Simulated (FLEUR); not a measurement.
## A series of single points on Ti₃Se

System: Ti₃Se (P-6m2, 4 atoms in the cell).
Method: Kohn-Sham DFT of a periodic cell, r2SCAN, all-electron, no spin polarisation (FLEUR MaX-R8.1 (later development tree)).

The 5 runs differ only in the geometry, by an even scaling of the cell at fixed fractional positions. The structure derives from a Materials Project entry.

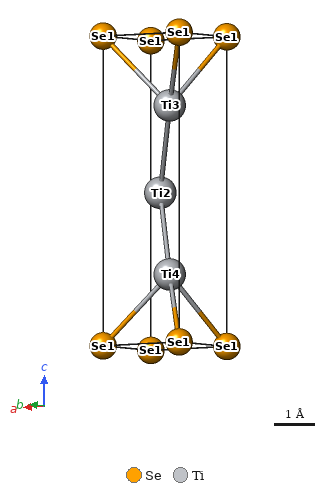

Figure 1. The structure of run 3 (ball-and-stick view of the cell of the calculation, seen at an oblique angle; atoms are numbered from 1 in the order of the input).

**Input of run 3**
```
<?xml version="1.0" encoding="UTF-8" standalone="no"?>
<fleurInput fleurInputVersion="0.39">
   <comment>
      Ti3Se                                                                                               
   </comment>
   <calculationSetup>
      <cutoffs Kmax="4.47" Gmax="13.9" GmaxXC="13.9" numbands="0"/>
      <scfLoop itmax="80" minDistance="0.0001" maxIterBroyd="30" imix="Anderson" alpha="0.05" precondParam="0.0" spinf="2.0" sdNocoIR="T"/>
      <coreElectrons ctail="F" frcor="F" kcrel="0" coretail_lmax="0"/>
      <xcFunctional name="LibXC" relativisticCorrections="F">
         <LibXCName exchange="mgga_x_r2scan" correlation="mgga_c_r2scan"/>
         <AuxGGA exchange="117" correlation="130"/>
      </xcFunctional>
      <magnetism jspins="1"/>
      <soc l_soc="F" theta="0.0" phi="0.0" spav="F"/>
      <expertModes spex="0" secvar="F"/>
      <geometryOptimization l_f="F" forcealpha="1.0" forcemix="BFGS" epsdisp="0.00001" epsforce="0.00001"/>
      <ldaU l_linMix="F" mixParam="0.05" spinf="1.0"/>
   </calculationSetup>
   <cell>
      <bzIntegration valenceElectrons="52.0" mode="hist" fermiSmearingEnergy="0.00183747">
         <kPointListSelection listName="default-1"/>
         <!-- k-points included here -->
         <xi:include xmlns:xi="http://www.w3.org/2001/XInclude" href="kpts.xml"> </xi:include>
      </bzIntegration>
      <!-- symmetry operations included here -->
      <xi:include xmlns:xi="http://www.w3.org/2001/XInclude" href="sym.xml"> </xi:include>
      <bulkLattice scale="1.0000000000">
         <bravaisMatrix>
            <row-1>    6.0422964800396501     0.0000000000000000     0.0000000000000000</row-1>
            <row-2>   -3.0211482400198251     5.2327822489502820     0.0000000000000000</row-2>
            <row-3>    0.0000000000000000     0.0000000000000000    15.0096127275360267</row-3>
         </bravaisMatrix>
      </bulkLattice>
   </cell>
   <atomSpecies>
      <species name="Selenium (Se)" element="Se" atomicNumber="34">
         <mtSphere radius="2.19" gridPoints="747" logIncrement="0.017"/>
         <atomicCutoffs lmax="9" lnonsphr="9"/>
         <electronConfig flipSpins="F">
            <coreConfig>(1s1/2) (2s1/2) (2p1/2) (2p3/2) (3s1/2) (3p1/2) (3p3/2)</coreConfig>
            <valenceConfig>(3d3/2) (3d5/2) (4s1/2) (4p1/2) (4p3/2)</valenceConfig>
            <stateOccupation state="(4p1/2)" spinUp="0.666667" spinDown="0.666667"/>
            <stateOccupation state="(4p3/2)" spinUp="1.333333" spinDown="1.333333"/>
         </electronConfig>
         <energyParameters s="4" p="4" d="4" f="4"/>
         <lo type="SCLO" l="2" n="3" eDeriv="0"/>
         <lo type="SCLO" l="0" n="4" eDeriv="2"/>
         <lo type="SCLO" l="1" n="4" eDeriv="2"/>
         <lo type="SCLO" l="3" n="4" eDeriv="2"/>
      </species>
      <species name="Titanium (Ti)" element="Ti" atomicNumber="22">
         <mtSphere radius="2.19" gridPoints="747" logIncrement="0.016"/>
         <atomicCutoffs lmax="9" lnonsphr="9"/>
         <electronConfig flipSpins="F">
            <coreConfig>(1s1/2) (2s1/2) (2p1/2) (2p3/2)</coreConfig>
            <valenceConfig>(3s1/2) (3p1/2) (3p3/2) (4s1/2) (3d3/2) (3d5/2)</valenceConfig>
            <stateOccupation state="(3d3/2)" spinUp="0.400000" spinDown="0.400000"/>
            <stateOccupation state="(3d5/2)" spinUp="0.600000" spinDown="0.600000"/>
         </electronConfig>
         <energyParameters s="4" p="4" d="3" f="4"/>
         <lo type="SCLO" l="0" n="3" eDeriv="0"/>
         <lo type="SCLO" l="1" n="3" eDeriv="0"/>
         <lo type="SCLO" l="1" n="3" eDeriv="1"/>
         <lo type="SCLO" l="2" n="3" eDeriv="2"/>
         <lo type="SCLO" l="3" n="4" eDeriv="2"/>
      </species>
   </atomSpecies>
   <atomGroups>
      <atomGroup species="Selenium (Se)">
         <relPos label="                   1">.0000000000 .0000000000 .0000000000</relPos>
         <force calculate="T" relaxXYZ="TTT"/>
      </atomGroup>
      <atomGroup species="Titanium (Ti)">
         <relPos label="                   2">-1.000/3.000 1.000/3.000 1.000/2.000</relPos>
         <force calculate="T" relaxXYZ="TTT"/>
      </atomGroup>
      <atomGroup species="Titanium (Ti)">
         <relPos label="                   3">1.000/3.000 -1.000/3.000 -.2270980000</relPos>
         <relPos label="                   4">1.000/3.000 -1.000/3.000 .2270980000</relPos>
         <force calculate="T" relaxXYZ="TTT"/>
      </atomGroup>
   </atomGroups>
   <output dos="F" band="F" slice="F">
      <checks vchk="F" cdinf="F"/>
      <bandDOS minEnergy="-.5*Htr" maxEnergy="0.5*Htr" sigma="0.015" storeEVData="T"/>
      <vacuumDOS vacdos="F" integ="F" star="F" nstars="0" locx1="0.0" locy1="0.0" locx2="0.0" locy2="0.0" nstm="0" tworkf="0.0"/>
      <unfoldingBand unfoldBand="F" supercellX="1" supercellY="1" supercellZ="1"/>
      <plotting iplot="0" polar="F">
         <plot TwoD="T" vec1="  1.0  0.0  0.0" vec2="  0.0  1.0  0.0" vec3="  0.0  0.0  1.0" zero="  0.0  0.0  0.0" file="plot"/>
      </plotting>
      <chargeDensitySlicing numkpt="0" minEigenval="0.0" maxEigenval="0.0" nnne="0" pallst="F"/>
      <specialOutput eonly="F"/>
      <moessbauerParams electricFieldGradient="T" isomerShift="T" coreHyperfine="T" valenceHyperfine="T"/>
      <magneticCircularDichroism mcd="F" energyLo="-10.0" energyUp="0.0"/>
   </output>
  <!-- We include the file relax.xml here to enable relaxations (see documentation) -->
  <xi:include xmlns:xi="http://www.w3.org/2001/XInclude" href="relax.xml"> <xi:fallback/> </xi:include>
</fleurInput>
```

Command:
```bash
inpgen -f crystal.txt -profile fastHighL; fleur_MPI
```

Lattice vectors (Å) and fractional positions of run 3:
```
   3.197446    0.000000    0.000000
  -1.598723    2.769069    0.000000
   0.000000    0.000000    7.942745
Se  0.000000  0.000000  0.000000
Ti  0.666667  0.333333  0.500000
Ti  0.333333  0.666667  0.772902
Ti  0.333333  0.666667  0.227098
```

Run 4 has the same physical settings and fractional positions; its lattice vectors (Å) are:
```
   3.239522    0.000000    0.000000
  -1.619761    2.805508    0.000000
   0.000000    0.000000    8.047267
```

**Results, with one run withheld**

```tsv
run	volume per atom (Å³)	free energy per atom, from the lowest run given (meV)
1	16.526	21.04
2	16.878	7.94
3	17.581	0.00
4	18.284	?
5	18.636	25.37
```

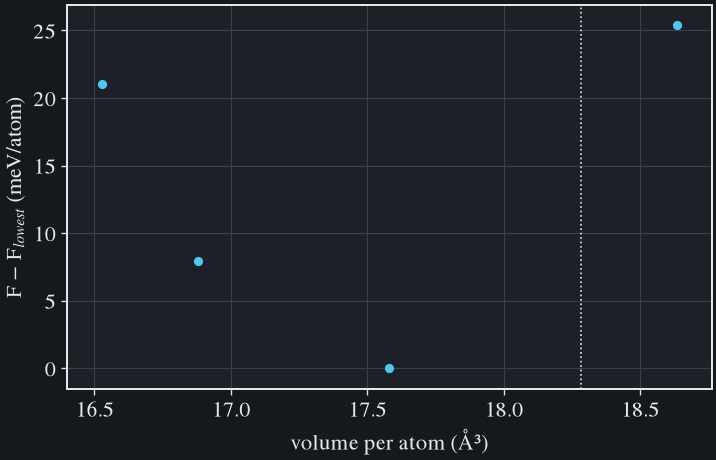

Figure 2. Free energy per atom of the runs given; the dotted line marks run 4.

What should run 4 give?

A quadratic polynomial in V^(−2/3) (the Birch–Murnaghan form), fitted to the 4 runs given, misses them by at most 0.01 meV per atom. With x = V^(−2/3) − 0.14907 Å⁻², it reads F = 0.015502 + 793.3 x + 6.6412e+05 x² (meV per atom). At run 4 it gives 12.56 meV per atom, and the run itself gives 12.58. The fit has its minimum at 17.480 Å³ per atom, where V d²F/dV² gives 119 GPa. Cell shape and fractional positions are held, so this is the stiffness under even scaling; the relaxed bulk modulus wasn't computed.

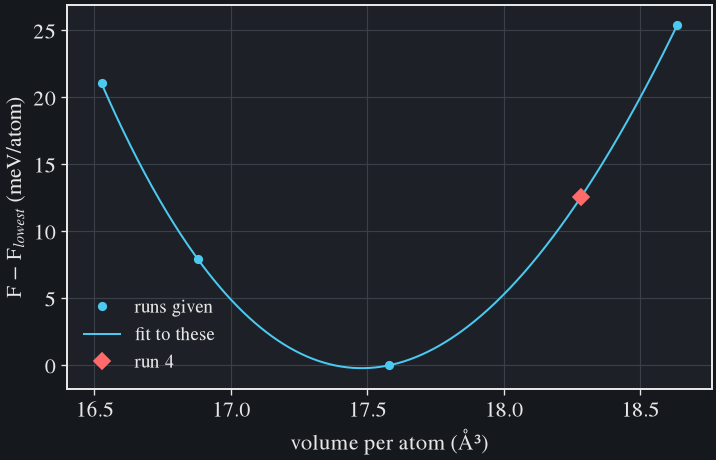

Figure 3. The fit and the withheld run.

**End of the output (run 4)**
```
[...]
The functional 'Perdew, Burke & Ernzerhof' is a correlation functional, it belongs to the 'GGA' family and is defined in the reference(s):
[1] J. P. Perdew, K. Burke, and M. Ernzerhof.,  Phys. Rev. Lett. 77, 3865 (1996)
[2] J. P. Perdew, K. Burke, and M. Ernzerhof.,  Phys. Rev. Lett. 78, 1396 (1997)
 Using same functional for VXC and EXC

 Iteration:    16   Distance:       0.00277208 me/bohr^3
The functional 'Hammer, Hansen, and Norskov' is an exchange functional, it belongs to the 'GGA' family and is defined in the reference(s):
[1] B. Hammer, L. B. Hansen, and J. K. Nørskov.,  Phys. Rev. B 59, 7413 (1999)
The functional 'Perdew, Burke & Ernzerhof' is a correlation functional, it belongs to the 'GGA' family and is defined in the reference(s):
[1] J. P. Perdew, K. Burke, and M. Ernzerhof.,  Phys. Rev. Lett. 77, 3865 (1996)
[2] J. P. Perdew, K. Burke, and M. Ernzerhof.,  Phys. Rev. Lett. 78, 1396 (1997)
 Using same functional for VXC and EXC

 Iteration:    17   Distance:       0.00074620 me/bohr^3
The functional 'Hammer, Hansen, and Norskov' is an exchange functional, it belongs to the 'GGA' family and is defined in the reference(s):
[1] B. Hammer, L. B. Hansen, and J. K. Nørskov.,  Phys. Rev. B 59, 7413 (1999)
The functional 'Perdew, Burke & Ernzerhof' is a correlation functional, it belongs to the 'GGA' family and is defined in the reference(s):
[1] J. P. Perdew, K. Burke, and M. Ernzerhof.,  Phys. Rev. Lett. 77, 3865 (1996)
[2] J. P. Perdew, K. Burke, and M. Ernzerhof.,  Phys. Rev. Lett. 78, 1396 (1997)
 Using same functional for VXC and EXC

 Iteration:    18   Distance:       0.00048665 me/bohr^3
The functional 'Hammer, Hansen, and Norskov' is an exchange functional, it belongs to the 'GGA' family and is defined in the reference(s):
[1] B. Hammer, L. B. Hansen, and J. K. Nørskov.,  Phys. Rev. B 59, 7413 (1999)
The functional 'Perdew, Burke & Ernzerhof' is a correlation functional, it belongs to the 'GGA' family and is defined in the reference(s):
[1] J. P. Perdew, K. Burke, and M. Ernzerhof.,  Phys. Rev. Lett. 77, 3865 (1996)
[2] J. P. Perdew, K. Burke, and M. Ernzerhof.,  Phys. Rev. Lett. 78, 1396 (1997)
 Using same functional for VXC and EXC

 Iteration:    19   Distance:       0.00009866 me/bohr^3

 ********************************************************************
 Run finished successfully
 Stop message:
   all done
 ********************************************************************
```

Time and hardware: 5 timed runs behind this (r2SCAN equation of state; inputs of 4 atoms) took 6.5 to 7.9 min of wall time each (median 7 min), on one thread of Intel Xeon Platinum 8375C (Ice Lake). The hosts were shared with other jobs, which can slow a run.
